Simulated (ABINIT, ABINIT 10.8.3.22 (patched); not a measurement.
## Converging GW for TaAgO3 (Pm-3m) in ABINIT

Wanted: a converged G0W0 gap of TaAgO3 (Pm-3m), or an estimate of the limit.

Method: PBEsol and many-body steps on it, plane waves, in ABINIT 10.8.3.22 (patched build).

**1. The starting structure**

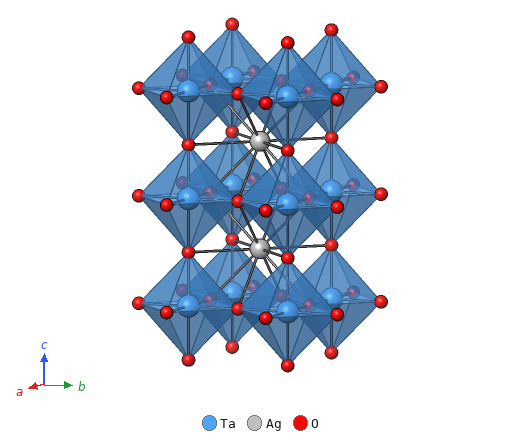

The starting structure, seen slightly off an axis (tantalum blue, silver light grey, oxygen red). 1×1×2 cells are drawn. Some periodic images of atoms are drawn too.

The cell and positions are those that the Materials Project relaxed with its own functionals (PBE, PBE+U or r2SCAN), kept fixed. Spin-orbit coupling is left out unless a step names it.

**2. Empty states on the mesh, 2×2×2 mesh, 140 bands**

This step: ABINIT 10.8.3.22 (patched build); DFT, PBEsol, plane waves, norm-conserving pseudopotentials.

The sums over transitions need many empty states on a uniform mesh; this step solves for them.

run.abi

```
acell 3*1.0 Angstrom
rprim 
  3.999370000000 0.000000000000 0.000000000000
  0.000000000000 3.999370000000 0.000000000000
  0.000000000000 0.000000000000 3.999370000000
ntypat 3
znucl 73 47 8
natom 5
typat 1 2 3 3 3
xred 
  0.000000000000 0.000000000000 0.000000000000
  0.500000000000 0.500000000000 0.500000000000
  0.000000000000 0.000000000000 0.500000000000
  0.000000000000 0.500000000000 0.000000000000
  0.500000000000 0.000000000000 0.000000000000
pp_dirpath "pseudos"
pseudos "Ta.upf, Ag.upf, O.upf"
ecut 37
ngkpt 2 2 2
nshiftk 1
shiftk 0 0 0
kptopt 1
chksymbreak 0
iscf -2
irdden 1
istwfk *1
nband 140
nbdbuf 12
tolwfr 1e-09
nstep 60
prtvol 0
indata_prefix "in"
outdata_prefix "out"
tmpdata_prefix "tmp"
```

The run is started by

```
$ abinit run.abi > log
```

Numbers of over 12 decimals in the logs are rounded to 6 here.

The program printed:

```text
.Version 10.8.3.22 of ABINIT. v10.8.2 released Aug 2026.

 Symmetries : space group Pm -3 m (#221); Bravais cP (primitive cubic)
[... echo of the input left out ...]
== DATASET  1 ==================================================================
-   mpi_nproc: 1, omp_nthreads: -1 (-1 if OMP is not activated)

--- !DatasetInfo
iteration_state: {dtset: 1, }
dimensions: {natom: 5, nkpt: 4, mband: 140, nsppol: 1, nspinor: 1, nspden: 1, mpw: 4697, }
cutoff_energies: {ecut:  37.0, pawecutdg:  -1.0, }
[...]
2.81822    2.84869    2.84869    2.96165    2.96165    2.96165    2.96986    2.96986
   2.96986    2.98922    2.98922    2.98922    3.01242    3.01242    3.01242    3.03073
   3.03581    3.03581    3.08696    3.09028
 prteigrs : prtvol=0 or 1, do not print more k-points.

== END DATASET(S) ==============================================================
================================================================================

 -outvars: echo values of variables after computation  --------
            nband         140
             nkpt           4
          spgroup         221
 [... the other variables as echoed above ...]

 Calculation completed.
```

Wall time 96 s (1 MPI rank of Arm Neoverse V1, shared host); peak memory 0.11 GiB.

This step gave:

```yaml
gap: 1.588 eV
k_of_the_valence_top: 0.5, 0.5, 0
k_of_the_conduction_bottom: 0, 0, 0
least_direct_gap: 2.171 eV
k_points_computed: 4
lowest_point_of_the_top_converged_band_above_the_valence_top: 71.1657 eV
```

On this mesh the gap is 1.588 eV.

The density comes from a self-consistent run that is not shown.

**3. Screening, 2×2×2 mesh, 37 bands, screening to 62.6 eV**

The RPA dielectric matrix is built and inverted for each q.

This step: RPA screening on PBEsol, plane waves, norm-conserving pseudopotentials.

Edit run.abi of step 2 so:

```diff
@@ -23,10 +23,11 @@
 chksymbreak 0
-iscf -2
-irdden 1
 istwfk *1
-nband 140
-nbdbuf 12
-tolwfr 1e-09
-nstep 60
-prtvol 0
+occopt 1
+irdwfk 1
+optdriver 3
+nband 37
+ecuteps 2.3
+inclvkb 2
+awtr 1
+symchi 1
 indata_prefix "in"
```

The run is started by

```
$ abinit run.abi > log
```

The program printed:

```text
.Version 10.8.3.22 of ABINIT. v10.8.2 released Aug 2026.

 Symmetries : space group Pm -3 m (#221); Bravais cP (primitive cubic)
[... echo of the input left out ...]
== DATASET  1 ==================================================================
-   mpi_nproc: 1, omp_nthreads: -1 (-1 if OMP is not activated)

--- !DatasetInfo
iteration_state: {dtset: 1, }
dimensions: {natom: 5, nkpt: 4, mband: 37, nsppol: 1, nspinor: 1, nspden: 1, mpw: 4697, }
cutoff_energies: {ecut:  37.0, pawecutdg:  -1.0, }
electrons: {nelect:   5.00000000E+01, charge:   0.00000000E+00, occopt:   1.00000000E+00, tsmear:   1.00000000E-02, }

 SCREENING: Calculation of the susceptibility and dielectric matrices

 Based on a program developped by R.W. Godby, V. Olevano, G. Onida, and L. Reining.
 Incorporated in ABINIT by V. Olevano, G.-M. Rignanese, and M. Torrent.
.Using double precision arithmetic ; gwpc =  8

[... cell and pseudopotentials left out ...]
--------------------------------------------------------------------------------

 ==== K-mesh for the wavefunctions ====
 Number of points in the irreducible wedge :     4
[... list of points left out ...]
 Together with 48 symmetry operations and time-reversal symmetry
 yields     8 points in the full Brillouin Zone.

 ==== Q-mesh for the screening function ====
 Number of points in the irreducible wedge :     4
[... list of points left out ...]
 Together with 48 symmetry operations and time-reversal symmetry
 yields     8 points in the full Brillouin Zone.

 setmesh: FFT mesh size selected  =    25x   25x   25
          total number of points  =        15625

 vcoul_init : cutoff-mode = AUXILIARY_FUNCTION
 q-points for optical limit:   1
     1)      0.000010    0.000020    0.000030

- screening: taking advantage of time-reversal symmetry
- Maximum band index for partially occupied states nbvw = 25
- Remaining bands to be divided among processors   nbcw = 12
- Number of bands treated by each node ~12

 Number of electrons calculated from density =   50.0000; Expected =   50.0000
 average of density, n =  0.115824
 r_s =    1.2726
 omega_plasma =   32.8288 [eV]

 calculating chi0 at frequencies [eV] :
  1    0.000000E+00    0.000000E+00
  2    0.000000E+00    3.282879E+01

--------------------------------------------------------------------------------
  q-point number  1        q = ( 0.000000, 0.000000, 0.000000) [r.l.u.]
--------------------------------------------------------------------------------
[... chi0 elements left out ...]
 For q-point:  0.000010 0.000020 0.000030
  dielectric constant =  11.4265
  dielectric constant without local fields =  11.7793

  Average fulfillment of the sum rule on Im[epsilon] for q-point    1 :     14.12  [%]
[... wings left out ...]
  q-point number  2        q = ( 0.500000, 0.000000, 0.000000) [r.l.u.]
--------------------------------------------------------------------------------
[... chi0 elements left out ...]
  Average fulfillment of the sum rule on Im[epsilon] for q-point    2 :     22.66  [%]

 [... 2 further q-points ...]
```

Elapsed: 8.3 s, on 1 MPI rank; peak memory 0.24 GiB.

Numbers from this step:

```yaml
eps_infinity_with_local_fields_on_this_mesh_along_the_program_s_q_direction: 11.43
the_same_without_local_fields: 11.78
plasma_frequency: 32.83 eV
plane_waves_in_the_screening_matrix: 81
```

Local fields lower ε∞ by 3 %. On a Γ-centred mesh this coarse the value itself is usually too large, while a short band sum pulls it down.

**4. 37 bands, 62.6 eV**

The self-energy is evaluated for the states that the input lists, and the levels follow from it, in one-shot runs by the linearised quasiparticle equation.

This step: G0W0 on PBEsol, plane waves, norm-conserving pseudopotentials.

Edit run.abi of step 3 so:

```diff
@@ -26,8 +26,19 @@
 irdwfk 1
-optdriver 3
+optdriver 4
 nband 37
+gwcalctyp 0
+ecutsigx 37
+symsigma 1
+nkptgw 3
+kptgw 
+  0.5000000000 0.5000000000 0.0000000000
+  0.0000000000 0.0000000000 0.0000000000
+  0.5000000000 0.0000000000 0.0000000000
+bdgw 
+  23 27
+  23 29
+  24 28
 ecuteps 2.3
-inclvkb 2
-awtr 1
-symchi 1
+irdscr 1
+ppmodel 1
 indata_prefix "in"
```

The run is started by

```
$ abinit run.abi > log
```

The program printed:

```text
.Version 10.8.3.22 of ABINIT. v10.8.2 released Aug 2026.

 Symmetries : space group Pm -3 m (#221); Bravais cP (primitive cubic)
[... echo of the input left out ...]
== DATASET  1 ==================================================================
-   mpi_nproc: 1, omp_nthreads: -1 (-1 if OMP is not activated)

--- !DatasetInfo
iteration_state: {dtset: 1, }
dimensions: {natom: 5, nkpt: 4, mband: 37, nsppol: 1, nspinor: 1, nspden: 1, mpw: 4697, }
cutoff_energies: {ecut:  37.0, pawecutdg:  -1.0, }
electrons: {nelect:   5.00000000E+01, charge:   0.00000000E+00, occopt:   1.00000000E+00, tsmear:   1.00000000E-02, }

 SIGMA: Calculation of the GW corrections

 Based on a program developped by R.W. Godby, V. Olevano, G. Onida, and L. Reining.
 Incorporated in ABINIT by V. Olevano, G.-M. Rignanese, and M. Torrent.
.Using double precision arithmetic ; gwpc =  8

[... cell and pseudopotentials left out ...]
--------------------------------------------------------------------------------

 ==== K-mesh for the wavefunctions ====
 Number of points in the irreducible wedge :     4
[... list of points left out ...]
 Together with 48 symmetry operations and time-reversal symmetry
 yields     8 points in the full Brillouin Zone.

 ==== Q-mesh for screening function ====
 Number of points in the irreducible wedge :     4
[... list of points left out ...]
 Together with 48 symmetry operations and time-reversal symmetry
 yields     8 points in the full Brillouin Zone.

 vcoul_init : cutoff-mode = AUXILIARY_FUNCTION
 q-points for optical limit:   1
     1)      0.000010    0.000020    0.000030
 setmesh: FFT mesh size selected  =    45x   45x   45
          total number of points  =        91125

 Number of electrons calculated from density =   50.0000; Expected =   50.0000
 average of density, n =  0.115824
 r_s =    1.2726
 omega_plasma =   32.8288 [eV]

 === KS Band Gaps ===
  >>>> For spin  1
   Minimum direct gap =   2.1713 [eV], located at k-point      :   0.5000  0.0000  0.0000
   Fundamental gap    =   1.5877 [eV], Top of valence bands at :   0.5000  0.5000  0.0000
                                       Bottom of conduction at :   0.0000  0.0000  0.0000
 SIGMA fundamental parameters:
 PLASMON POLE MODEL  1
 number of plane-waves for SigmaX                 4697
 number of plane-waves for SigmaC and W             81
 number of plane-waves for wavefunctions          4697
 number of bands                                    37
 number of independent spin polarizations            1
 number of spinorial components                      1
 number of k-points in IBZ                           4
 number of q-points in IBZ                           4
 number of symmetry operations                      48
 number of k-points in BZ                            8
 number of q-points in BZ                            8
 number of frequencies for dSigma/dE                 9
 frequency step for dSigma/dE [eV]                0.25
 number of omega for Sigma on real axis              0
 max omega for Sigma on real axis  [eV]           0.00
 zcut for avoiding poles [eV]                     0.10

 EPSILON^-1 parameters (SCR file):
 dimension of the eps^-1 matrix on file             81
 dimension of the eps^-1 matrix used                81
 number of plane-waves for wavefunctions          4697
 number of bands                                    37
 number of q-points in IBZ                           4
 number of frequencies                               2
 number of real frequencies                          1
 number of imag frequencies                          1

 matrix elements of self-energy operator (all in [eV])

 Perturbative Calculation

--- !SelfEnergy_ee
iteration_state: {dtset: 1, }
kpoint     : [   0.500,    0.500,    0.000, ]
spin       : 1
KS_gap     :    4.691
QP_gap     :    6.745
Delta_QP_KS:    2.054
data: !SigmaeeData |
     Band     E0 <VxcDFT>   SigX SigC(E0)      Z dSigC/dE  Sig(E)    E-E0       E
       23   5.502 -23.721 -29.563   5.146   0.774  -0.293 -24.260  -0.538   4.963
       24   5.502 -23.721 -29.563   5.146   0.774  -0.293 -24.260  -0.538   4.963
       25   6.058 -21.399 -26.342   5.285   0.755  -0.324 -21.141   0.259   6.316
       26  10.749 -17.780 -11.510  -3.328   0.786  -0.272 -15.468   2.312  13.061
       27  10.749 -17.780 -11.510  -3.328   0.786  -0.272 -15.468   2.312  13.061

--- !SelfEnergy_ee
iteration_state: {dtset: 1, }
kpoint     : [   0.000,    0.000,    0.000, ]
spin       : 1
KS_gap     :    2.709
QP_gap     :    4.009
Delta_QP_KS:    1.301
data: !SigmaeeData |
     Band     E0 <VxcDFT>   SigX SigC(E0)      Z dSigC/dE  Sig(E)    E-E0       E
       23   4.936 -20.181 -25.375   5.655   0.751  -0.332 -19.835   0.346   5.282
[...]
--- !SelfEnergy_ee
iteration_state: {dtset: 1, }
kpoint     : [   0.500,    0.000,    0.000, ]
spin       : 1
KS_gap     :    2.171
QP_gap     :    4.582
Delta_QP_KS:    2.411
data: !SigmaeeData |
     Band     E0 <VxcDFT>   SigX SigC(E0)      Z dSigC/dE  Sig(E)    E-E0       E
[...]
26   8.058 -14.934  -8.814  -3.433   0.816  -0.226 -12.742   2.192  10.249
       27  10.688 -17.776 -11.640  -3.228   0.787  -0.271 -15.488   2.288  12.976
       28  10.688 -17.776 -11.640  -3.228   0.787  -0.271 -15.488   2.288  12.976

== END DATASET(S) ==============================================================
================================================================================

 -outvars: echo values of variables after computation  --------
           etotal      0.0000000000E+00
            nband          37
             nkpt           4
          spgroup         221
 [... the other variables as echoed above ...]

 Calculation completed.
```

Run time: 7.5 s. Hardware: 1 MPI rank; peak memory 0.27 GiB.

This step gave:

```yaml
g0w0_gap_on_the_points_computed: 2.976 eV
starting_gap_on_the_mesh: 1.588 eV
k_of_the_valence_top: 0.5, 0.5, 0
k_of_the_conduction_bottom: 0, 0, 0
z_at_the_valence_top: 0.755
z_at_the_conduction_bottom: 0.83
least_direct_g0w0_gap_on_the_computed_points: 4.01 eV
```

The gap on the mesh goes from 1.59 eV to 2.98 eV, a correction of +1.39 eV.

**5. Screening, 2×2×2 mesh, 67 bands, screening to 114.3 eV**

This step: RPA screening on PBEsol, plane waves, norm-conserving pseudopotentials.

Edit run.abi of step 4 so:

```diff
@@ -26,19 +26,8 @@
 irdwfk 1
-optdriver 4
-nband 37
-gwcalctyp 0
-ecutsigx 37
-symsigma 1
-nkptgw 3
-kptgw 
-  0.5000000000 0.5000000000 0.0000000000
-  0.0000000000 0.0000000000 0.0000000000
-  0.5000000000 0.0000000000 0.0000000000
-bdgw 
-  23 27
-  23 29
-  24 28
-ecuteps 2.3
-irdscr 1
-ppmodel 1
+optdriver 3
+nband 67
+ecuteps 4.2
+inclvkb 2
+awtr 1
+symchi 1
 indata_prefix "in"
```

The run is started by

```
$ abinit run.abi > log
```

The program printed:

```text
.Version 10.8.3.22 of ABINIT. v10.8.2 released Aug 2026.

 Symmetries : space group Pm -3 m (#221); Bravais cP (primitive cubic)
[... echo of the input left out ...]
== DATASET  1 ==================================================================
-   mpi_nproc: 1, omp_nthreads: -1 (-1 if OMP is not activated)

--- !DatasetInfo
iteration_state: {dtset: 1, }
dimensions: {natom: 5, nkpt: 4, mband: 67, nsppol: 1, nspinor: 1, nspden: 1, mpw: 4697, }
cutoff_energies: {ecut:  37.0, pawecutdg:  -1.0, }
electrons: {nelect:   5.00000000E+01, charge:   0.00000000E+00, occopt:   1.00000000E+00, tsmear:   1.00000000E-02, }

 SCREENING: Calculation of the susceptibility and dielectric matrices

 Based on a program developped by R.W. Godby, V. Olevano, G. Onida, and L. Reining.
 Incorporated in ABINIT by V. Olevano, G.-M. Rignanese, and M. Torrent.
.Using double precision arithmetic ; gwpc =  8

[... cell and pseudopotentials left out ...]
--------------------------------------------------------------------------------

 ==== K-mesh for the wavefunctions ====
 Number of points in the irreducible wedge :     4
[... list of points left out ...]
 Together with 48 symmetry operations and time-reversal symmetry
 yields     8 points in the full Brillouin Zone.

 ==== Q-mesh for the screening function ====
 Number of points in the irreducible wedge :     4
[... list of points left out ...]
 Together with 48 symmetry operations and time-reversal symmetry
 yields     8 points in the full Brillouin Zone.

 setmesh: FFT mesh size selected  =    27x   27x   27
          total number of points  =        19683

 vcoul_init : cutoff-mode = AUXILIARY_FUNCTION
 q-points for optical limit:   1
     1)      0.000010    0.000020    0.000030

- screening: taking advantage of time-reversal symmetry
- Maximum band index for partially occupied states nbvw = 25
- Remaining bands to be divided among processors   nbcw = 42
- Number of bands treated by each node ~42

 Number of electrons calculated from density =   50.0000; Expected =   50.0000
 average of density, n =  0.115824
 r_s =    1.2726
 omega_plasma =   32.8288 [eV]

 calculating chi0 at frequencies [eV] :
  1    0.000000E+00    0.000000E+00
  2    0.000000E+00    3.282879E+01

--------------------------------------------------------------------------------
  q-point number  1        q = ( 0.000000, 0.000000, 0.000000) [r.l.u.]
--------------------------------------------------------------------------------
[... chi0 elements left out ...]
 For q-point:  0.000010 0.000020 0.000030
  dielectric constant =  11.6432
  dielectric constant without local fields =  12.1938

  Average fulfillment of the sum rule on Im[epsilon] for q-point    1 :     36.77  [%]
[... wings left out ...]
  q-point number  2        q = ( 0.500000, 0.000000, 0.000000) [r.l.u.]
--------------------------------------------------------------------------------
[... chi0 elements left out ...]
  Average fulfillment of the sum rule on Im[epsilon] for q-point    2 :     47.50  [%]

 [... 2 further q-points ...]
```

Elapsed: 23 s, on 1 MPI rank; peak memory 0.26 GiB.

Numbers from this step:

- ε∞ with local fields, on this mesh, along the program's q direction: 11.64
- the same without local fields: 12.19
- plasma frequency: 32.83 eV
- plane waves in the screening matrix: 179

(Part 1 of 2 ends here.)

[Paths, hosts, dates, memory and timing lines, banners, echoed tables and standing remarks are left out of the program output.]

[Logs are printed without paths, hosts, clocks, repeated set-up lines and the standing remarks that a program may print on its own settings, such as how far it seeks lower states.]

[Runs of the session that timed out or met a known fault of the program may be left out.]

[Hosts, paths, dates, database ids (printed as entryN), source tags and the programs' standing remarks are cut or masked in the printed files.]

[G0W0 gaps are taken among the corrected bands and points alone; a level outside them can change the order at an edge.]

[Where the unnamed code stands beside ABINIT at settings called matched, ABINIT's density can come from a denser mesh and the files from another edition; pairs whose starting gaps differed by over 0.03 eV were left out, so agreement reads better than it is.]
